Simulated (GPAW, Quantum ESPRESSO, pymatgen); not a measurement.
## How much do settings move the PBEsol cell of ZrV2?

The experiment: a structure determination of ZrV2 (Physics of Metals and Metallography 46 52 1978; from the Crystallography Open Database) gives coordinates of symmetry Fd-3m and, in the standard setting, a = 7.4300 Å; the temperature isn't stated. Of 3 other database entries left by a screen for date, conditions and known doubts (one for each paper, copies merged, outliers from papers on other subjects dropped), 3 agree within 0.3 % on the edges; their volumes differ by -0.4 to +0.8 %. The edges are given to two decimals, so volume errors under about 0.2 % aren't resolved. The runs start from another database entry of the same phase, one of these (a = 7.4500 Å). The calculations give a static lattice, without the thermal and zero-point expansion that the measured cell holds, so a cell somewhat smaller than measured can be the better one. Before PBEsol is judged against this, how far do numerical settings move its result?

Method: plane-wave DFT, scalar-relativistic, without spin-orbit coupling; levels PBEsol, program as each step says, in Quantum ESPRESSO 7.5.

**1. Starting point**

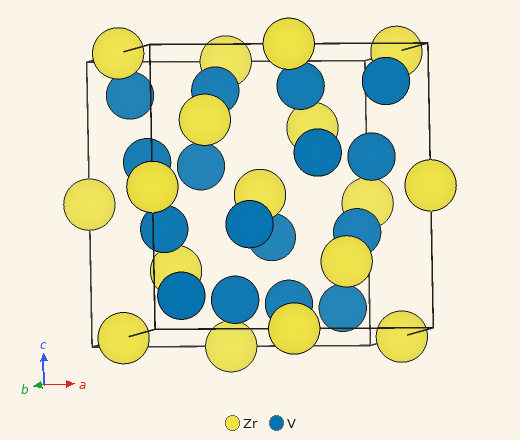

The cell as given, slightly off an axis (zirconium yellow, vanadium blue). This picture shows the conventional cell, with its axes. Some periodic images of atoms are drawn too.

**2. PBEsol, the base run (Quantum ESPRESSO, GBRV 1.5 ultrasoft)**

PBEsol is the base level; it sets the cell against which the other runs are read. The cutoff is 544 eV.

pw.in

```
&control
  calculation = 'vc-relax'
  pseudo_dir = './'
  outdir = './tmp'
  disk_io = 'none'
  tstress = .true.
  tprnfor = .true.
  forc_conv_thr = 3.89e-04
  etot_conv_thr = 1.0e-4
  nstep = 60
/
&system
  ibrav = 0
  nat = 6
  ntyp = 2
  ecutwfc = 40
  ecutrho = 240
  occupations = 'smearing'
  smearing = 'fd'
  degauss = 0.00367
  nspin = 2
  starting_magnetization(2) = 0.40
/
&electrons
  conv_thr = 3.0e-08
  mixing_beta = 0.4
  electron_maxstep = 120
/
&ions
/
&cell
  press_conv_thr = 0.15
/
ATOMIC_SPECIES
  Zr 91.224 zr_pbesol_v1.uspp.F.UPF
  V 50.941 v_pbesol_v1.4.uspp.F.UPF
CELL_PARAMETERS angstrom
  0.00000000 3.72500000 3.72500000
  3.72500000 0.00000000 3.72500000
  3.72500000 3.72500000 0.00000000
ATOMIC_POSITIONS crystal
  Zr 0.00000000 0.00000000 0.00000000
  Zr 0.25000000 0.25000000 0.25000000
  V 0.62500000 0.62500000 0.62500000
  V 0.12500000 0.62500000 0.62500000
  V 0.62500000 0.62500000 0.12500000
  V 0.62500000 0.12500000 0.62500000
K_POINTS automatic
  8 8 8 0 0 0
```

Launch:

```
$ OMP_NUM_THREADS=1 mpirun -n 8 pw.x -nk 8 -in pw.in > pw.x.log
```

The log of the run:

```text
Program PWSCF v.7.5 starts

     This program is part of the open-source Quantum ESPRESSO suite
     for quantum simulation of materials; please cite
         "P. Giannozzi et al., J. Phys.:Condens. Matter 21 395502 (2009);
         "P. Giannozzi et al., J. Phys.:Condens. Matter 29 465901 (2017);
         "P. Giannozzi et al., J. Chem. Phys. 152 154105 (2020);
          URL
     in publications or presentations arising from this work. More details at

     Parallel version (MPI & OpenMP), running on       8 processor cores
     Number of MPI processes:                 8
     Threads/MPI process:                     1

     MPI processes distributed on     1 nodes
     237790 MiB available memory on the printing compute node when the environment starts

     Current dimensions of program PWSCF are:
     Max number of different atomic species (ntypx) = 10
     Max number of k-points (npk) =  40000
     Max angular momentum in pseudopotentials (lmaxx) =  4
     Message from routine setup:
     using ibrav=0 with symmetry is DISCOURAGED, use correct ibrav instead

     K-points division:     npool     =       8
     Subspace diagonalization in iterative solution of the eigenvalue problem:
     a serial algorithm will be used

     G-vector sticks info
     --------------------
     sticks:   dense  smooth     PW     G-vecs:    dense   smooth      PW
     Sum        1639    1099    313                43895    23829    3839

     Using Slab Decomposition

     bravais-lattice index     =            0
     lattice parameter (alat)  =       9.9550  a.u.
     unit-cell volume          =     697.5983 (a.u.)^3
     number of atoms/cell      =            6
     number of atomic types    =            2
     number of electrons       =        76.00
     number of Kohn-Sham states=           46
     kinetic-energy cutoff     =      40.0000  Ry
     charge density cutoff     =     240.0000  Ry
     scf convergence threshold =      3.0E-08
     mixing beta               =       0.4000
     number of iterations used =            8  plain     mixing
     energy convergence thresh.=      1.0E-04
     force convergence thresh. =      3.9E-04
     press convergence thresh. =      1.5E-01
     Exchange-correlation= SLA  PW   PSX  PSC
                           (   1   4  10   8   0   0   0)
     nstep                     =           60

     celldm(1)=   9.954974  celldm(2)=   0.000000  celldm(3)=   0.000000
     celldm(4)=   0.000000  celldm(5)=   0.000000  celldm(6)=   0.000000

     crystal axes: (cart. coord. in units of alat)
               a(1) = (   0.000000   0.707107   0.707107 )
               a(2) = (   0.707107   0.000000   0.707107 )
               a(3) = (   0.707107   0.707107   0.000000 )

     reciprocal axes: (cart. coord. in units 2 pi/alat)
               b(1) = ( -0.707107  0.707107  0.707107 )
               b(2) = (  0.707107 -0.707107  0.707107 )
               b(3) = (  0.707107  0.707107 -0.707107 )

     PseudoPot. # 1 for Zr read from file:
     ./zr_pbesol_v1.uspp.F.UPF
     Pseudo is Ultrasoft + core correction, Zval = 12.0
     Generated by new atomic code, or converted to UPF format
     Using radial grid of  887 points,  6 beta functions with:
                l(1) =   0
                l(2) =   0
                l(3) =   1
                l(4) =   1
                l(5) =   2
                l(6) =   2
     Q(r) pseudized with  6 coefficients,  rinner =    1.200   1.200   1.200
                                                       1.200   1.200

     PseudoPot. # 2 for V  read from file:
     ./v_pbesol_v1.4.uspp.F.UPF
     Pseudo is Ultrasoft + core correction, Zval = 13.0
     Generated by new atomic code, or converted to UPF format
     Using radial grid of  853 points,  6 beta functions with:
                l(1) =   0
                l(2) =   0
                l(3) =   1
                l(4) =   1
[...]
Q(r) pseudized with  8 coefficients,  rinner =    1.100   1.100   1.100
                                                       1.100   1.100

     atomic species   valence    mass     pseudopotential
     Zr               12.00    91.22400     Zr( 1.00)
     V                13.00    50.94100     V ( 1.00)

     Starting magnetic structure
     atomic species   magnetization
     Zr              0.000
     V               0.400

     48 Sym. Ops., with inversion, found (24 have fractional translation)

   Cartesian axes

     site n.     atom                  positions (alat units)
         1        Zr     tau(   1) = (   0.0000000   0.0000000   0.0000000  )
         2        Zr     tau(   2) = (   0.3535534   0.3535534   0.3535534  )
         3        V      tau(   3) = (   0.8838835   0.8838835   0.8838835  )
         4        V      tau(   4) = (   0.8838835   0.5303301   0.5303301  )
         5        V      tau(   5) = (   0.5303301   0.5303301   0.8838835  )
         6        V      tau(   6) = (   0.5303301   0.8838835   0.5303301  )

     number of k points=    29  Fermi-Dirac smearing, width (Ry)=  0.0037
     [... k-point list left out ...]

     Dense  grid:    43895 G-vectors     FFT dimensions: (  60,  60,  60)

     Smooth grid:    23829 G-vectors     FFT dimensions: (  48,  48,  48)

[...]
atomic species   magnetization
     Zr              0.000
     V               0.000

     48 Sym. Ops., with inversion, found (24 have fractional translation)

   Cartesian axes

     site n.     atom                  positions (alat units)
         1        Zr     tau(   1) = (   0.0000000  -0.0000000   0.0000000  )
         2        Zr     tau(   2) = (   0.3443426   0.3443426   0.3443426  )
         3        V      tau(   3) = (   0.8608566   0.8608566   0.8608566  )
         4        V      tau(   4) = (   0.8608566   0.5165140   0.5165140  )
         5        V      tau(   5) = (   0.5165140   0.5165140   0.8608566  )
         6        V      tau(   6) = (   0.5165140   0.8608566   0.5165140  )

     number of k points=    29  Fermi-Dirac smearing, width (Ry)=  0.0037
     [... k-point list left out ...]

     Dense  grid:    40533 G-vectors     FFT dimensions: (  48,  48,  48)

     Smooth grid:    22123 G-vectors     FFT dimensions: (  40,  40,  40)

     Estimated max dynamical RAM per process >      85.90 MB

     Estimated total dynamical RAM >     548.67 MB

     Check: negative core charge=   -0.000008
     Generating pointlists ...

     Initial potential from superposition of free atoms

     starting charge      75.9915, renormalised to      76.0000

[...]
Starting wfcs are   66 randomized atomic wfcs

[...]
per-process dynamical memory:    67.1 Mb

     Self-consistent Calculation

[...]
c_bands:  2 eigenvalues not converged
     c_bands:  1 eigenvalues not converged
     c_bands:  2 eigenvalues not converged
     c_bands:  1 eigenvalues not converged
[...]
total energy              =    -778.17426619 Ry
[...]
iteration # 13     ecut=    40.00 Ry     beta= 0.40
     Davidson diagonalization with overlap
     ethr =  1.40E-09,  avg # of iterations =  4.8

[...]
total cpu time spent up to now is      216.6 secs

     total energy              =    -778.17426662 Ry
     estimated scf accuracy    <       0.00000002 Ry

     total magnetization       =    -0.00 Bohr mag/cell
     absolute magnetization    =     0.00 Bohr mag/cell

     iteration # 14     ecut=    40.00 Ry     beta= 0.40
     Davidson diagonalization with overlap
     ethr =  3.25E-11,  avg # of iterations =  4.0

[...]
total cpu time spent up to now is      218.6 secs

     total energy              =    -778.17426662 Ry
     estimated scf accuracy    <       0.00000001 Ry

     total magnetization       =    -0.00 Bohr mag/cell
     absolute magnetization    =     0.00 Bohr mag/cell

     iteration # 15     ecut=    40.00 Ry     beta= 0.40
     Davidson diagonalization with overlap
     ethr =  1.52E-11,  avg # of iterations =  2.8

     negative rho (up, down):  6.499E-02 6.499E-02

     total cpu time spent up to now is      220.4 secs

     total energy              =    -778.17426662 Ry
     estimated scf accuracy    <          2.5E-09 Ry

     total magnetization       =    -0.00 Bohr mag/cell
     absolute magnetization    =     0.00 Bohr mag/cell

     iteration # 16     ecut=    40.00 Ry     beta= 0.40
     Davidson diagonalization with overlap
     ethr =  3.30E-12,  avg # of iterations =  4.7

     negative rho (up, down):  6.499E-02 6.499E-02

     total cpu time spent up to now is      222.7 secs

     total energy              =    -778.17426662 Ry
     estimated scf accuracy    <          2.4E-09 Ry

     total magnetization       =    -0.00 Bohr mag/cell
     absolute magnetization    =     0.00 Bohr mag/cell

     iteration # 17     ecut=    40.00 Ry     beta= 0.40
     Davidson diagonalization with overlap
     ethr =  3.21E-12,  avg # of iterations =  1.6

     negative rho (up, down):  6.499E-02 6.499E-02

     Magnetic moment per site  (integrated on atomic sphere of radius R)
[...]
atom   2 (R=0.238)  charge= 10.0997  magn=  0.0000
     atom   3 (R=0.203)  charge= 11.3104  magn= -0.0000
     atom   4 (R=0.203)  charge= 11.3104  magn= -0.0000
     atom   5 (R=0.203)  charge= 11.3104  magn= -0.0000
     atom   6 (R=0.203)  charge= 11.3104  magn= -0.0000

     total cpu time spent up to now is      224.3 secs

     End of self-consistent calculation
     [... eigenvalues left out ...]
     the Fermi energy is    15.9280 ev

!    total energy              =    -778.17426662 Ry
     estimated scf accuracy    <          2.4E-10 Ry
     smearing contrib. (-TS)   =      -0.00684039 Ry
     internal energy E=F+TS    =    -778.16742623 Ry

     The total energy is F=E-TS. E is the sum of the following terms:
     one-electron contribution =    -246.13363022 Ry
     hartree contribution      =     158.42622360 Ry
     xc contribution           =    -113.32716342 Ry
     ewald contribution        =    -577.13285619 Ry

     total magnetization       =    -0.00 Bohr mag/cell
     absolute magnetization    =     0.00 Bohr mag/cell

     convergence has been achieved in  17 iterations

     negative rho (up, down):  6.499E-02 6.499E-02

     Forces acting on atoms (cartesian axes, Ry/au):

[...]
atom    2 type  1   force =    -0.00000000   -0.00000000    0.00000000
     atom    3 type  2   force =    -0.00000000    0.00000000   -0.00000000
     atom    4 type  2   force =    -0.00000000   -0.00000000    0.00000000
     atom    5 type  2   force =     0.00000000    0.00000000   -0.00000000
     atom    6 type  2   force =    -0.00000000   -0.00000000    0.00000000

     Total force =     0.000000     Total SCF correction =     0.000000

     Computing stress (Cartesian axis) and pressure

     negative rho (up, down):  6.499E-02 6.499E-02
          total   stress  (Ry/bohr**3)                   (kbar)     P=        0.07
   0.00000051  -0.00000000  -0.00000000            0.07       -0.00       -0.00
  -0.00000000   0.00000051  -0.00000000           -0.00        0.07       -0.00
  -0.00000000  -0.00000000   0.00000051           -0.00       -0.00        0.07

     Message from routine punch:
     Nothing written, as per user request (disk_io='none')

     [... timings left out ...]
=------------------------------------------------------------------------------=
   JOB DONE.
=------------------------------------------------------------------------------=
```

Run time: 3.8 min. Hardware: 8 MPI ranks of Arm Neoverse V2, shared host; peak memory 1.1 GiB; 30 min of CPU time.

The steps of the relaxation:

```
step  energy less that of the first step (eV)  largest force (eV/Å)  volume (Å³)
   1                                   0.0000                0.0000       103.37
   2                                  -0.2366                0.0000        98.07
   3                                  -0.2672                0.0000        95.22
   4                                  -0.2676                0.0000        95.51
   5                                  -0.2676                0.0000        95.50
   6                                  -0.2666                0.0000        95.50
```

```
conventional cell, symmetrised  before  after  change
                         a (Å)   7.450  7.256  -2.6 %
                         b (Å)   7.450  7.256  -2.6 %
                         c (Å)   7.450  7.256  -2.6 %
              volume (Å³/atom)   17.23  15.92  -7.6 %
```

Final coordinates:

```
Zr V
1.0
     0.00000    3.62796    3.62796
     3.62796    0.00000    3.62796
     3.62796    3.62796    0.00000
Zr V
2 4
Direct
  0.00000 0.00000 0.00000
  0.25000 0.25000 0.25000
  0.62500 0.62500 0.62500
  0.12500 0.62500 0.62500
  0.62500 0.62500 0.12500
  0.62500 0.12500 0.62500
```

Quantum ESPRESSO ends a cell relaxation with one calculation on a basis chosen anew, whose energy isn't comparable with those of the walk. The program keeps the symmetry of the start, so no distortion to lower symmetry was tested.

Conventional cell: a = 7.2559 Å (-2.34 %); volume 15.917 Å³ an atom; the starting moments died out.

PBEsol: volume error -6.9 %.

**3. PBEsol, k-mesh 4×4×4**

This run takes the base input with another k-mesh, to see whether the cell has converged in Brillouin-zone sampling.

Edit pw.in of step 2 so:

```diff
@@ -48,2 +48,2 @@
 K_POINTS automatic
-  8 8 8 0 0 0
+  4 4 4 0 0 0
```

The log of the run:

```text
[banner, memory and clock lines left out]
Program PWSCF v.7.5 starts

          URL

     Message from routine setup:
     using ibrav=0 with symmetry is DISCOURAGED, use correct ibrav instead

     G-vector sticks info

     bravais-lattice index     =            0
     lattice parameter (alat)  =       9.9550  a.u.
     unit-cell volume          =     697.5983 (a.u.)^3
     number of atoms/cell      =            6
[...]
Computing stress (Cartesian axis) and pressure

     negative rho (up, down):  6.498E-02 6.498E-02
          total   stress  (Ry/bohr**3)                   (kbar)     P=       -0.01
[...]
-0.00000000  -0.00000009   0.00000000           -0.00       -0.01        0.00
   0.00000000   0.00000000  -0.00000009            0.00        0.00       -0.01

     Message from routine punch:
     Nothing written, as per user request (disk_io='none')

     [... timings left out ...]
[key lines of the parts left out:]
!    total energy              =    -778.17401520 Ry
total magnetization       =     0.00 Bohr mag/cell
the Fermi energy is    15.8985 ev
convergence has been achieved in  18 iterations
```

Wall time 71 s (8 MPI ranks); peak memory 1.1 GiB; 9.4 min of CPU time.

Conventional cell: a = 7.2606 Å (-2.28 %); volume 15.948 Å³ an atom; the starting moments died out.

PBEsol, k-mesh 4×4×4: volume error -6.7 %, against -6.9 % for PBEsol; the edges move by 0.06 % at most.

**4. PBEsol, cutoff 735 eV**

This run takes the base input with another plane-wave cutoff, for wavefunctions and density alike. Stress converges more slowly with the basis than energy does, so cells feel a low cutoff first.

Edit pw.in of step 3 so:

```diff
@@ -15,4 +15,4 @@
   ntyp = 2
-  ecutwfc = 40
-  ecutrho = 240
+  ecutwfc = 54
+  ecutrho = 324
   occupations = 'smearing'
@@ -48,2 +48,2 @@
 K_POINTS automatic
-  4 4 4 0 0 0
+  8 8 8 0 0 0
```

The log of the run:

```text
[banner, memory and clock lines left out]
Program PWSCF v.7.5 starts

          URL

     Message from routine setup:
     using ibrav=0 with symmetry is DISCOURAGED, use correct ibrav instead

     G-vector sticks info

     bravais-lattice index     =            0
     lattice parameter (alat)  =       9.9550  a.u.
     unit-cell volume          =     697.5983 (a.u.)^3
     number of atoms/cell      =            6
[...]
Computing stress (Cartesian axis) and pressure

     negative rho (up, down):  6.293E-02 6.293E-02
          total   stress  (Ry/bohr**3)                   (kbar)     P=        0.10
[...]
0.00000000   0.00000068   0.00000000            0.00        0.10        0.00
   0.00000000   0.00000000   0.00000068            0.00        0.00        0.10

     Message from routine punch:
     Nothing written, as per user request (disk_io='none')

     [... timings left out ...]
[key lines of the parts left out:]
!    total energy              =    -778.17483636 Ry
total magnetization       =     0.00 Bohr mag/cell
the Fermi energy is    15.9285 ev
convergence has been achieved in  16 iterations
```

Elapsed: 4.3 min, on 8 MPI ranks; peak memory 1.4 GiB; 35 min of CPU time.

Conventional cell: a = 7.2558 Å (-2.34 %); volume 15.916 Å³ an atom; the starting moments died out.

PBEsol, cutoff 735 eV: volume error -6.9 %, against -6.9 % for PBEsol; the edges move by 0.00 % at most.

(Part 1 of 2 ends here.)

[Logs are printed without paths, hosts, clocks, repeated set-up lines and the standing remarks that a program may print on its own settings, such as how far it seeks lower states.]

[Hosts, paths, dates, database ids (printed as entryN), source tags and the programs' standing remarks are cut or masked in the printed files.]

[Quantum ESPRESSO's closing line is left out.]
